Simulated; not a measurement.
## MoPRu (Pnma): phonon-mediated transition temperature

Aim: the phonon-mediated transition temperature of MoPRu (Pnma) at ambient pressure, over a range of μ*. The cell shown first is a relaxed one, from steps not shown here.

Main program and level: unnamed code; DFT PBEsol, scalar-relativistic, plane waves, PAW; PAW set soft_1.

**1. The cell after earlier relaxation steps**

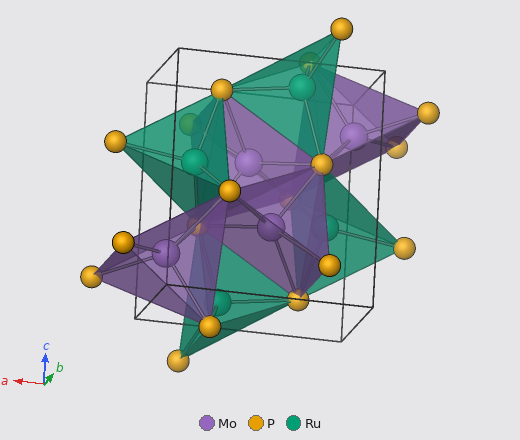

Start, viewed from a free direction; molybdenum purple, phosphorus orange, ruthenium teal. Some periodic images of atoms are drawn too.

**2. Resistivity: q 1×2×1, k 4×6×3, scattering 8×8×8**

The run that gives the couplings also evaluates McMillan's and Allen and Dynes's formulas and, where asked, the Eliashberg equations, over a range of μ*.

input.yaml reads:

```yaml
crystal:
  lattice:
    - [5.9730328046, 0.0, 0.0]
    - [0.0, 3.8507782588, 0.0]
    - [0.0, 0.0, 6.9158318055]
  atoms:
    - { symbol: Mo, position: [0.0255281288, 0.25, 0.8295488383] }
    - { symbol: Mo, position: [0.4744718712, 0.75, 0.3295488383] }
    - { symbol: Mo, position: [0.5255281288, 0.25, 0.6704511617] }
    - { symbol: Mo, position: [0.9744718712, 0.75, 0.1704511617] }
    - { symbol: P, position: [0.7549456153, 0.25, 0.3833408906] }
    - { symbol: P, position: [0.7450543847, 0.75, 0.8833408906] }
    - { symbol: P, position: [0.2549456153, 0.25, 0.1166591094] }
    - { symbol: P, position: [0.2450543847, 0.75, 0.6166591094] }
    - { symbol: Ru, position: [0.1408640208, 0.25, 0.4319433756] }
    - { symbol: Ru, position: [0.3591359792, 0.75, 0.9319433756] }
    - { symbol: Ru, position: [0.6408640208, 0.25, 0.0680566244] }
    - { symbol: Ru, position: [0.8591359792, 0.75, 0.5680566244] }
kpoints:
  mp_grid: { grid: [4, 6, 3] }
hamiltonian:
  xc: pbesol
  pseudopotentials: { kind: paw, paw: { folder: soft_1 }, xc_functional: pbe }
scf:
  occupations: { method: methfessel_paxton, width: 0.2 }
output:
  eigenvalues: true
phonons:
  method: dfpt
  qmesh: [1, 2, 1]
  temperatures: { t_max: 1000, t_step: 50 }
  qpath:
    path:
      - [[0.0, 0.0, 0.0], [0.5, 0.0, 0.0], [0.5, 0.5, 0.0], [0.0, 0.5, 0.0], [0.0, 0.0, 0.0], [0.0, 0.0, 0.5], [0.5, 0.0, 0.5], [0.5, 0.5, 0.5], [0.0, 0.5, 0.5], [0.0, 0.0, 0.5]]
      - [[0.5, 0.0, 0.0], [0.5, 0.0, 0.5]]
      - [[0.0, 0.5, 0.0], [0.0, 0.5, 0.5]]
      - [[0.5, 0.5, 0.0], [0.5, 0.5, 0.5]]
    npoints: 10
  electrical_resistivity:
    mesh: [8, 8, 8]
    temperatures: [20.0, 50.0, 80.0, 100.0, 150.0, 200.0, 273.0, 300.0, 400.0, 500.0, 600.0, 800.0]
  superconductivity: { mesh: [8, 8, 8] }
```

Run with:

```
$ dft run input.yaml --threads 8 --pin off --max-ram 20480MiB --backend cpu --events-out ev --progress --plain --runs-dir out
```

Numbers of over 12 decimals in the logs are rounded to 6 here.

The log of the run:

```text
Engine: dft, aarch64-unknown-linux-gnu
Pseudopotentials: kind: paw
Pseudopotential: Mo, paw, valence charge 14, recommended cutoff 420 eV (normal), soft_1/Mo.paw
Pseudopotential: P, paw, valence charge 5, recommended cutoff 420 eV (normal), soft_1/P.paw
Pseudopotential: Ru, paw, valence charge 16, recommended cutoff 420 eV (normal), soft_1/Ru.paw
Functional definition: PBEsol
  exchange = pbesol_x
  correlation = pbesol_c
Crystal: 12 atoms, lattice volume = 159.070 Å³
Basis set: ecut = 420 eV, 3113 PW (Γ), exchange–correlation on 80×60×96 points (8 copies of the dense FFT grid, shifted against one another)
Bands: 84, of which v1, the nominal top of the filled ones, is band 70 counted from 1 (69 counted from 0)
Symmetry: 8 space group operations
k-points: 24 of 72
Non-local potential: Mo, projectors of the file, l = 0: 3, l = 1: 2, l = 2: 2, l = 3: 1
Non-local potential: P, projectors of the file, l = 0: 2, l = 1: 2, l = 2: 1
Non-local potential: Ru, projectors of the file, l = 0: 3, l = 1: 2, l = 2: 2, l = 3: 1
PAW form: soft (Blöchl's): semilocal exchange-correlation on the pseudo side does not see the compensation charge
PAW frozen core: Mo, regenerated for the run's functional, and the local potential with it (the file was generated under x = pbe(κ = 0.804, μ = 0.219515), c = pbe(β = 0.066725))
PAW frozen core: P, regenerated for the run's functional, and the local potential with it (the file was generated under x = pbe(κ = 0.804, μ = 0.219515), c = pbe(β = 0.066725))
PAW frozen core: Ru, regenerated for the run's functional, and the local potential with it (the file was generated under x = pbe(κ = 0.804, μ = 0.219515), c = pbe(β = 0.066725))
PAW one-centre angular grid: Mo, 590 points (default); XC on 64 Gauss nodes
PAW one-centre angular grid: P, 110 points (default); XC on 64 Gauss nodes
PAW one-centre angular grid: Ru, 590 points (default); XC on 64 Gauss nodes
Initial density: superposition of atomic densities (chi_scale 0.1, normalization cell, long waves kept (reshape's long-wave potential 0.00 eV rms))
Initial wavefunctions: pseudopotential atomic-orbital guess
Functional: x = pbesol(κ = 0.804, μ = 0.123457), c = pbesol(β = 0.046)
SCF iter   1: F=—  HF=-45830.420316 eV  |F-HF|=—  |Δ(HF+E_count)|=         —  Δρ=1.05e-1  dr2=2.27e1  ethr=3.10e-3  ⟨swp⟩=5.5  Hψ=7271  notcnv=0
preconditioner: auto → Kerker (q_TF=auto, 2.671 Å⁻¹)  [metal: Δε(μ)=0.015 eV  Ē_g=6.973 eV  σ=0.200 eV  W_gap=0.06  n_scr=54 (ndim 8)  ℏωp=25.7 eV  f_vac=0.000  D(μ)=10.79/eV (n_scr^D=112)]
SCF iter   2: F=—  HF=-45825.020335 eV  |F-HF|=—  |Δ(HF+E_count)|=    5.40e0  S|Δr|=    0.00e0  Δρ=5.02e-2  dr2=5.07e0  ethr=3.10e-3  ⟨swp⟩=2.7  Hψ=3741  notcnv=0  defer=108
SCF iter   3: F=—  HF=-45823.661797 eV  |F-HF|=—  |Δ(HF+E_count)|=    1.36e0  S|Δr|=    0.00e0  Δρ=9.66e-3  dr2=9.22e-2  ethr=3.10e-3  ⟨swp⟩=2.3  Hψ=2961  notcnv=0  defer=108
SCF iter   4: F=—  HF=-45823.655667 eV  |F-HF|=—  |Δ(HF+E_count)|=   6.13e-3  S|Δr|=    0.00e0  Δρ=1.69e-3  dr2=4.62e-3  ethr=6.58e-5  ⟨swp⟩=2.2  Hψ=3559  notcnv=0  defer=97
SCF iter   5: F=—  HF=-45823.654886 eV  |F-HF|=—  |Δ(HF+E_count)|=   7.82e-4  S|Δr|=    0.00e0  Δρ=3.20e-4  dr2=1.96e-4  ethr=3.30e-6  ⟨swp⟩=2.1  Hψ=3392  notcnv=0  defer=97
SCF iter   6: F=—  HF=-45823.654861 eV  |F-HF|=—  |Δ(HF+E_count)|=   2.47e-5  S|Δr|=    0.00e0  Δρ=4.47e-5  dr2=3.20e-6  ethr=1.40e-7  ⟨swp⟩=2.6  Hψ=2917  notcnv=0  defer=97
SCF iter   7: F=—  HF=-45823.654857 eV  |F-HF|=—  |Δ(HF+E_count)|=   3.67e-6  S|Δr|=    0.00e0  Δρ=1.09e-5  dr2=2.40e-7  ethr=2.28e-9  ⟨swp⟩=2.5  Hψ=3323  notcnv=0  defer=97
SCF iter   8: F=—  HF=-45823.654857 eV  |F-HF|=—  |Δ(HF+E_count)|=   6.36e-8  S|Δr|=    0.00e0  Δρ=2.44e-6  dr2=1.34e-8  ethr=1.71e-10  ⟨swp⟩=2.0  Hψ=2723  notcnv=0  defer=97
SCF iter   9: F=—  HF=-45823.654857 eV  |F-HF|=—  |Δ(HF+E_count)|=   2.37e-9  S|Δr|=    0.00e0  Δρ=3.98e-7  dr2=2.01e-10  ethr=9.55e-12  ⟨swp⟩=2.1  Hψ=2786  notcnv=0  defer=97
SCF iter  10: F=-45823.654857 eV  HF=-45823.654857 eV  |F-HF|=7.28e-12  |Δ(HF+E_count)|=  3.64e-11  S|Δr|=    0.00e0  Δρ=7.02e-8  dr2=8.47e-12  ethr=1.00e-12  ⟨swp⟩=13.1  Hψ=10330  notcnv=0
SCF 1 converged in 10 iterations: F = -45823.654857 eV  dr2 = 8.47e-12
  greatest PAW one-centre occupation: 1.000 electrons in one spin orbital (limit 2), on the Ru atom at site 11 (counted from 0), in its partial waves of l = 0
phonons: the bands overlap, so this run is a metal and interpolates without the dipole-dipole term. If the crystal is really an insulator or semiconductor, its LO-TO splitting is missing
NSCF: frozen V_eff on 24 k-points
NSCF: frozen V_eff on 28 k-points
DFPT response loops at q = (0, 0, 0) (fractional): preconditioner auto → Kerker (q_TF=auto, 2.671 Å⁻¹) (partly filled bands, converged f_vac=0.000); β = 1.00, the filter's whole step (`scf.mixing.beta` (0.50) is not read by the response loops under this deck's `scf.mixing.preconditioner`; to damp them name `kerker` or `kerker_dos`, under which they read `scf.mixing.beta`, and type it under 1.00, their step now; both keys bind the ground state too); Broyden in place of MSR1
NSCF: frozen V_eff on 56 k-points
DFPT response loops at q = (0, -0.5, 0) (fractional): mixed as the last ones told, above
SCF iter   1: F=—  HF=-45830.420316 eV  |F-HF|=—  |Δ(HF+E_count)|=         —  Δρ=1.05e-1  dr2=2.27e1  ethr=3.10e-3  ⟨swp⟩=5.5  Hψ=7271  notcnv=0
SCF iter   2: F=—  HF=-45825.020335 eV  |F-HF|=—  |Δ(HF+E_count)|=    5.40e0  S|Δr|=    0.00e0  Δρ=5.02e-2  dr2=5.07e0  ethr=3.10e-3  ⟨swp⟩=2.7  Hψ=3741  notcnv=0  defer=108
SCF iter   3: F=—  HF=-45823.661797 eV  |F-HF|=—  |Δ(HF+E_count)|=    1.36e0  S|Δr|=    0.00e0  Δρ=9.66e-3  dr2=9.22e-2  ethr=3.10e-3  ⟨swp⟩=2.3  Hψ=2961  notcnv=0  defer=108
SCF iter   4: F=—  HF=-45823.655667 eV  |F-HF|=—  |Δ(HF+E_count)|=   6.13e-3  S|Δr|=    0.00e0  Δρ=1.69e-3  dr2=4.62e-3  ethr=6.58e-5  ⟨swp⟩=2.2  Hψ=3559  notcnv=0  defer=97
SCF iter   5: F=—  HF=-45823.654886 eV  |F-HF|=—  |Δ(HF+E_count)|=   7.82e-4  S|Δr|=    0.00e0  Δρ=3.20e-4  dr2=1.96e-4  ethr=3.30e-6  ⟨swp⟩=2.1  Hψ=3392  notcnv=0  defer=97
SCF iter   6: F=—  HF=-45823.654861 eV  |F-HF|=—  |Δ(HF+E_count)|=   2.47e-5  S|Δr|=    0.00e0  Δρ=4.47e-5  dr2=3.20e-6  ethr=1.40e-7  ⟨swp⟩=2.6  Hψ=2917  notcnv=0  defer=97
SCF iter   7: F=—  HF=-45823.654857 eV  |F-HF|=—  |Δ(HF+E_count)|=   3.67e-6  S|Δr|=    0.00e0  Δρ=1.09e-5  dr2=2.40e-7  ethr=2.28e-9  ⟨swp⟩=2.5  Hψ=3323  notcnv=0  defer=97
SCF iter   8: F=—  HF=-45823.654857 eV  |F-HF|=—  |Δ(HF+E_count)|=   6.36e-8  S|Δr|=    0.00e0  Δρ=2.44e-6  dr2=1.34e-8  ethr=1.71e-10  ⟨swp⟩=2.0  Hψ=2723  notcnv=0  defer=97
[...]
mean free path at 50 K (of a tensor a third of its trace): 106 nm by what each carries, 84.0 by the Fermi surface alone
  Hall coefficient in a weak field at 50 K (a third of the trace): 1.396e-10 m³/C (how far it moves between the two finest meshes is not known); by each state's relaxation time: 1.394e-10 m³/C; by a constant relaxation time: 1.056e-10 m³/C
  mean free path at 80 K (of a tensor a third of its trace): 23.3 nm by what each carries, 19.6 by the Fermi surface alone
  Hall coefficient in a weak field at 80 K (a third of the trace): 1.294e-10 m³/C (how far it moves between the two finest meshes is not known); by each state's relaxation time: 1.297e-10 m³/C; by a constant relaxation time: 1.049e-10 m³/C
  mean free path at 100 K (of a tensor a third of its trace): 13.6 nm by what each carries, 11.8 by the Fermi surface alone
  Hall coefficient in a weak field at 100 K (a third of the trace): 1.247e-10 m³/C (how far it moves between the two finest meshes is not known); by each state's relaxation time: 1.249e-10 m³/C; by a constant relaxation time: 1.047e-10 m³/C
  mean free path at 150 K (of a tensor a third of its trace): 6.30 nm by what each carries, 5.62 by the Fermi surface alone
  Hall coefficient in a weak field at 150 K (a third of the trace): 1.200e-10 m³/C (how far it moves between the two finest meshes is not known); by each state's relaxation time: 1.200e-10 m³/C; by a constant relaxation time: 1.043e-10 m³/C
  mean free path at 200 K (of a tensor a third of its trace): 4.09 nm by what each carries, 3.68 by the Fermi surface alone
  Hall coefficient in a weak field at 200 K (a third of the trace): 1.198e-10 m³/C (how far it moves between the two finest meshes is not known); by each state's relaxation time: 1.198e-10 m³/C; by a constant relaxation time: 1.038e-10 m³/C
  mean free path at 273 K (of a tensor a third of its trace): 2.74 nm by what each carries, 2.46 by the Fermi surface alone
  Hall coefficient in a weak field at 273 K (a third of the trace): 1.223e-10 m³/C (how far it moves between the two finest meshes is not known); by each state's relaxation time: 1.224e-10 m³/C; by a constant relaxation time: 1.031e-10 m³/C
  mean free path at 300 K (of a tensor a third of its trace): 2.45 nm by what each carries, 2.19 by the Fermi surface alone
  Hall coefficient in a weak field at 300 K (a third of the trace): 1.235e-10 m³/C (how far it moves between the two finest meshes is not known); by each state's relaxation time: 1.236e-10 m³/C; by a constant relaxation time: 1.027e-10 m³/C
  mean free path at 400 K (of a tensor a third of its trace): 1.77 nm by what each carries, 1.55 by the Fermi surface alone
  Hall coefficient in a weak field at 400 K (a third of the trace): 1.269e-10 m³/C (how far it moves between the two finest meshes is not known); by each state's relaxation time: 1.271e-10 m³/C; by a constant relaxation time: 1.006e-10 m³/C
  mean free path at 500 K (of a tensor a third of its trace): 1.39 nm by what each carries, 1.20 by the Fermi surface alone
  Hall coefficient in a weak field at 500 K (a third of the trace): 1.284e-10 m³/C (how far it moves between the two finest meshes is not known); by each state's relaxation time: 1.288e-10 m³/C; by a constant relaxation time: 9.742e-11 m³/C
  mean free path at 600 K (of a tensor a third of its trace): 1.15 nm by what each carries, 0.972 by the Fermi surface alone
  Hall coefficient in a weak field at 600 K (a third of the trace): 1.289e-10 m³/C (how far it moves between the two finest meshes is not known); by each state's relaxation time: 1.296e-10 m³/C; by a constant relaxation time: 9.393e-11 m³/C
  mean free path at 800 K (of a tensor a third of its trace): 0.882 nm by what each carries, 0.704 by the Fermi surface alone
  Hall coefficient in a weak field at 800 K (a third of the trace): 1.341e-10 m³/C (how far it moves between the two finest meshes is not known); by each state's relaxation time: 1.353e-10 m³/C; by a constant relaxation time: 8.801e-11 m³/C
  the resistivity times a path that all electrons share, by the Fermi surface of the deck's mesh alone (a third of the trace): 1.387e-15 Ω·m²
  not converged in the mesh (λ; λ_tr; the resistivity at 20 K by 42.94 %; the resistivity at 50 K by 74.15 %; the resistivity at 80 K by 76.71 %; the resistivity at 100 K by 77.27 %; the resistivity at 150 K by 78.14 %; the resistivity at 200 K by 78.94 %; the resistivity at 273 K by 79.95 %; the resistivity at 300 K by 80.22 %; the resistivity at 400 K by 80.37 %; the resistivity at 500 K by 79.15 %; the resistivity [...]
  vibrations of 2 cells: unjudged by the run; compare a larger repeat
  the changes of the potential over all sites missed a rigid shift's by 0.00 % (the site terms' by 0.03 %)
  between the force constants' wavevectors the phonons are obtained by Fourier interpolation alone: along a vector of fewer than three repeats the shortest translation of the supercell is 5.973 Å, and under 7.500 Å the phonon self-energy is left out by default: enlarge phonons.supercell (under dfpt, phonons.qmesh)
--- Superconductivity: potentials and phonons of a 1×2×1 supercell ---
           mesh         λ    ħω_log (meV)  μ* declared at (meV)
          8×8×8    0.5267          21.758               25.708
          4×4×4    0.5831          21.676               25.613
  λ by the species' shares of the modes' patterns: Mo 0.2407, P 0.1028, Ru 0.1831
  with the Fermi level up to 54.7 meV (the hardest mode) off, states and modes as they are: density of states 4.0702 to 5.2271 /eV of one spin and cell, λ 0.4580 to 0.6013
  transition temperature on the deck's mesh (K), isotropic and anisotropic, restricted to the Fermi surface (FSR) and over the full bandwidth (FBW), and the last with the density of states resolved in a narrower window:
        μ*   McMillan   Allen–Dynes      iso. FSR      iso. FBW    aniso. FSR    aniso. FBW  narrow window
      0.08      4.824         4.952         4.606         4.595         4.859         4.845          4.855
      0.10      3.741         3.831         3.480         3.477         3.720         3.717          3.718
      0.12      2.797         2.858         2.538         2.544         2.760         2.767          2.760
      0.13      2.379         2.429         2.134         2.145         2.345         2.358          2.346
      0.14      1.998         2.039         1.774         1.789         1.972         1.990          1.975
      0.16      1.349         1.374         1.177         1.199         1.349         1.375          1.354
      0.20      0.484         0.492         0.422         0.447         0.532         0.562          0.540
  isotope coefficients −∂ln Tc/∂ln M under μ* = 0.13, the force constants as they are, of the isotropic transitions restricted to the Fermi surface and over the full bandwidth: Mo 0.225 and 0.224, P 0.019 and 0.018, Ru 0.105 and 0.104
  gaps at the Fermi level over the full bandwidth under μ* = 0.1, 0.929 K: 0.369 to 0.761 meV
  gaps at the Fermi level over the full bandwidth under μ* = 0.13, 0.590 K: 0.215 to 0.493 meV
  gaps at the Fermi level over the full bandwidth under μ* = 0.16, 0.344 K: 0.112 to 0.295 meV
  not converged in the mesh (λ, the transition temperature): between neighbouring meshes, the two finest first, λ moves by 10.71 % and the anisotropic transition temperature over the full bandwidth at μ* = 0.13 by 66.75 %; converged means that the two finest part by at most 2.00 % and 5.00 %
  vibrations of 2 cells: unjudged by the run; compare a larger repeat
  the changes of the potential over all sites missed a rigid shift's by 0.00 % (the site terms' by 0.03 %)
  between the force constants' wavevectors the phonons are obtained by Fourier interpolation alone: along a vector of fewer than three repeats the shortest translation of the supercell is 5.973 Å, and under 7.500 Å the phonon self-energy is left out by default: enlarge phonons.supercell (under dfpt, phonons.qmesh)
[key lines of the parts left out:]
SCF converged after 10 iterations
Free energy (F): -45823.654857 eV
Fermi energy:    20.406144 eV
```

Run time: 5.6 min. Hardware: 8 threads of Arm Neoverse V2, shared host; peak memory 3.6 GiB; 40 min of CPU time.

Numbers from this step:

```
volume per atom                                                                : 13.26 Å³/atom
metallic on mesh                                                               : yes
gap on the k-mesh                                                              : 0 eV
zero point energy                                                              : 0.5380 eV/cell
share of imaginary modes in the plain interpolation between solved wavevectors : 0
highest frequency, solved or plainly interpolated                              : 441.5 cm⁻¹
Debye temperature (second moment)                                              : 486 K
resistivity at 300 K                                                           : 63.36 μΩ cm, mean of the axes
coupling constant λ                                                            : 0.5267
density of states at the Fermi level                                           : 4.588 states/eV a spin and cell
log mean phonon energy ħω_log                                                  : 21.76 meV
transport coupling constant λ_tr                                               : 0.5673, 0.5113, 0.5785 (xx, yy, zz)
Drude plasma energy                                                            : 3.079, 3.35, 3.023 eV (xx, yy, zz)
resistivity times mean free path                                               : 14.96, 11, 15.65 × 10⁻¹⁶ Ω m² (xx, yy, zz)
second-moment phonon energy ħω₂                                                : 25.71 meV
```

Transition temperatures:

```csv
μ*,McMillan Tc (K),Allen–Dynes Tc (K),isotropic Fermi-surface Tc (K),isotropic full bandwidth Tc (K),anisotropic Fermi-surface Tc (K),anisotropic full bandwidth Tc (K),anisotropic narrow window Tc (K)
0.08,4.82,4.95,4.61,4.6,4.86,4.84,4.85
0.1,3.74,3.83,3.48,3.48,3.72,3.72,3.72
0.12,2.8,2.86,2.54,2.54,2.76,2.77,2.76
0.13,2.38,2.43,2.13,2.14,2.34,2.36,2.35
0.14,2,2.04,1.77,1.79,1.97,1.99,1.98
0.16,1.35,1.37,1.18,1.2,1.35,1.37,1.35
0.2,0.484,0.492,0.422,0.447,0.532,0.562,0.54
```

(Continued in part 2 of 2.)

[Logs are printed without paths, hosts, clocks, repeated set-up lines and the standing remarks that a program may print on its own settings, such as how far it seeks lower states.]

[Hosts, paths, dates, database ids (printed as entryN), source tags and the programs' standing remarks are cut or masked in the printed files.]
